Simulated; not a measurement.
# Run report: Mg₄O, geometry relaxation (part 5 of 5)

Continued. System: Mg₄O (slab, 15 atoms in the cell). Method: DFT PBE+D3(BJ), scalar-relativistic, plane waves, PAW, no spin polarisation; cutoff 420 eV, 3×4×1 k-mesh, Gaussian smearing of 0.1 eV. The structure derives from an entry of the Crystallography Open Database. The input holds or restrains some coordinates. It belongs to a series of runs on one base structure; here: 1 O3 a cell, upright, over a hollow Mg-Mg-Mg site.

Geometry of the input (Å; fractional positions):
```
6.2975  0.0000  0.0000
0.0000  5.0546  0.0000
0.0000  0.0000  26.6103
Mg 0.5000  0.7500  0.3006
Mg 0.0000  0.7500  0.3006
Mg 0.7500  0.2500  0.3348
Mg 0.2500  0.2500  0.3348
Mg 0.7500  0.7500  0.4031
Mg 0.2500  0.7500  0.4031
Mg 0.0000  0.2500  0.4344
Mg 0.5000  0.2500  0.4344
Mg 0.0000  0.7500  0.5071
Mg 0.5000  0.7500  0.5071
Mg 0.2500  0.2500  0.5355
Mg 0.7500  0.2500  0.5355
O  -0.0041  0.0799  0.6899
O  -0.0878  0.0116  0.6446
O  0.0000  0.0833  0.6054
```

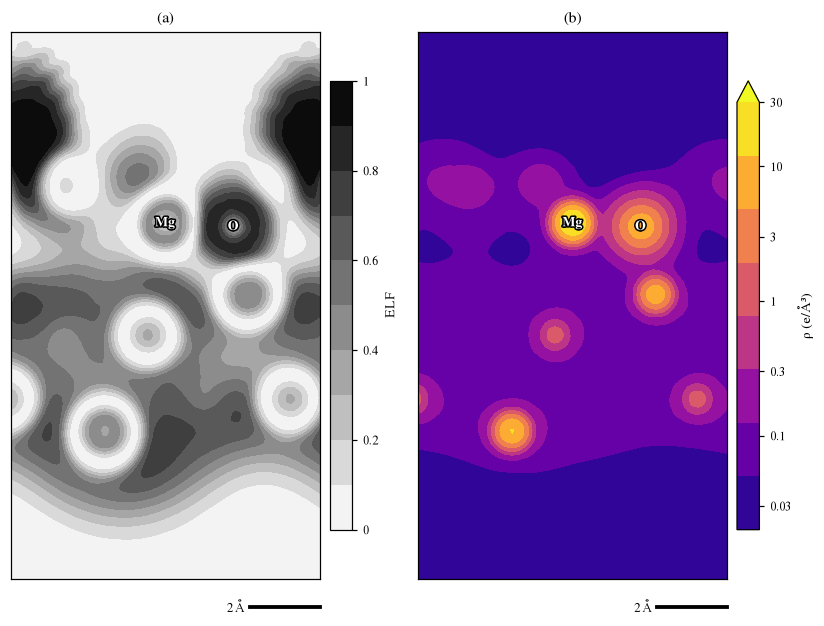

Fig. 1: (a) electron localisation function; (b) valence pseudo-density on the (110) plane of the calculation cell, a cut from vacuum to vacuum. Mg–O (1.94 Å): ρ is about 0.48 e/Å³ halfway; the ELF is about 0.35 at the midpoint (no shared pair; the contact is polar). The density dies away to nearly zero in the vacuum. In a PAW calculation such maps are meaningful between the atoms, not at the nuclei.

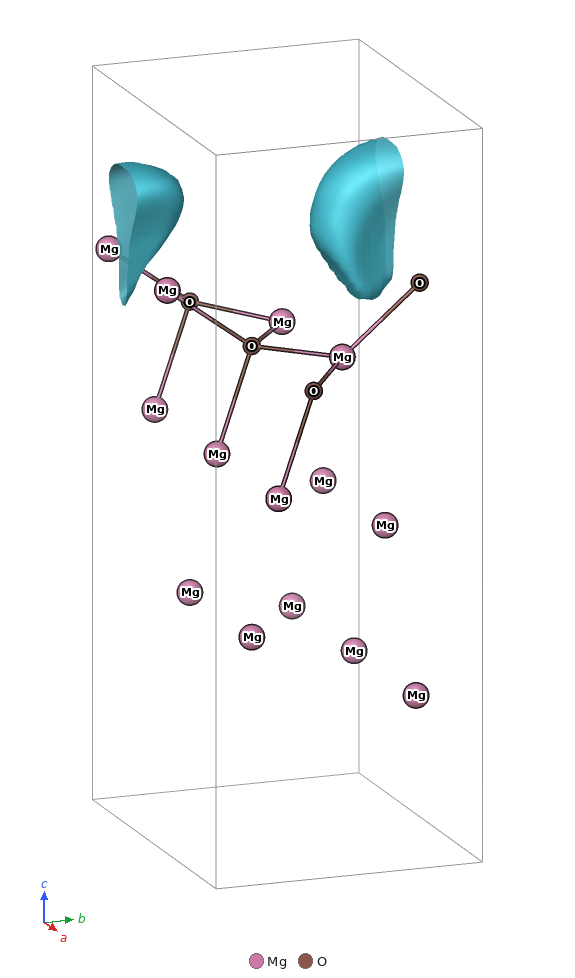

Fig. 2: Isosurface of the ELF at 0.9 (cyan), seen slightly off an axis. Core shells and regions of very low density are left out. Sticks mark near contacts. Along the contacts the grid gives the following. Mg–O (1.90 Å): the ELF is about 0.35 at the midpoint; no shared pair; the contact is polar. Mg–O (1.94 Å): the ELF is about 0.35 at the midpoint (a polar contact without a shared pair, in a metal).

The PBE+D3(BJ) relaxation behind this (15 atoms in its input) took 16 min on 4 threads of Arm Neoverse V1, with a peak memory of 1.8 GiB. Command: `dft run input.yaml --threads 4 --pin off --max-ram 10240MiB --backend cpu --events-out ev --progress --plain --runs-dir out`. The host was shared, and the program was a development build.
